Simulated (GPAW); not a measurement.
The P K edge of atom 4 in CaP2Pd2 (I4/mmm), with 1 P at 2.16 Å and 4 Pd at 2.47 Å (5-fold, site symmetry 4mm), was computed in 2 ways: excited-electron core hole (neutral cell) and no core hole. Program and functional: GPAW, LDA, Gaussian full width 0.9 eV up to 4 eV, rising linearly to 3.5 eV at 25 eV; cells of 5 and 25 atoms (the run without a hole in the smaller).

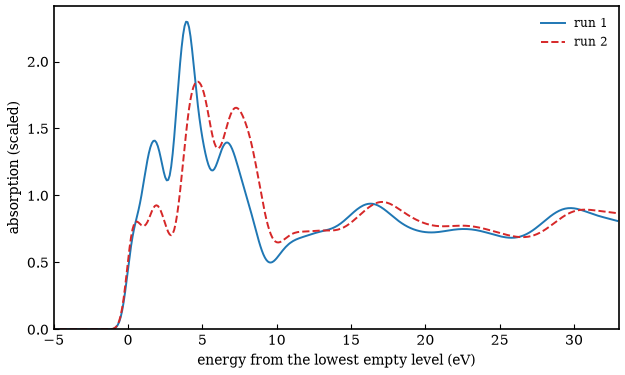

Each run is counted from its own lowest empty level or Fermi level and scaled to a mean of 1 over its first 20 eV.

Which run is which?

Run 1: excited-electron core hole (neutral cell) (area from −2 to 6 eV 8.5, main maxima 1.8 eV (1.41), 3.9 eV (2.30), 6.7 eV (1.39) and 16.3 eV (0.94)). Run 2: no core hole (area from −2 to 6 eV 7.0, main maxima 1.9 eV (0.93), 4.7 eV (1.85), 7.3 eV (1.65) and 17.1 eV (0.95)). With each curve scaled to its own mean, the area from −2 to 6 eV with the hole is 8.5 against 7.0, and the centre of weight from −1 to 20 eV moves by -0.6 eV: the hole pulls the absorber's empty states down.

What the underlying runs cost (GPAW, LDA, CaP2Pd2, cutoff 430 eV), all on 4 MPI ranks of Arm Neoverse V2, shared host:

| run | atoms | k-mesh | spectrum's k-mesh | empty bands | core hole | wall time |
| --- | --- | --- | --- | --- | --- | --- |
| SCF | 5 | 8×8×8 | – | – | – | 28 s |
| core-level spectrum | 5 | 11×11×11 | 10×10×10 | 63 | – | 2.2 min |
| core-level spectrum | 25 | 4×4×4 | 5×5×5 | 300 | XCH | 21 min |

[Hosts, paths, dates, database ids (printed as entryN), source tags and the programs' standing remarks are cut or masked in the printed files.]

[Lists of maxima count a maximum above −3 eV only where it reaches 4 % of the highest in the window and stands out from its surroundings by 2 % of it (1.5 % where it reaches 55 %); shoulders and weaker maxima are passed over, and of the rest the first, up to two pre-edge ones and the few strongest are named.]
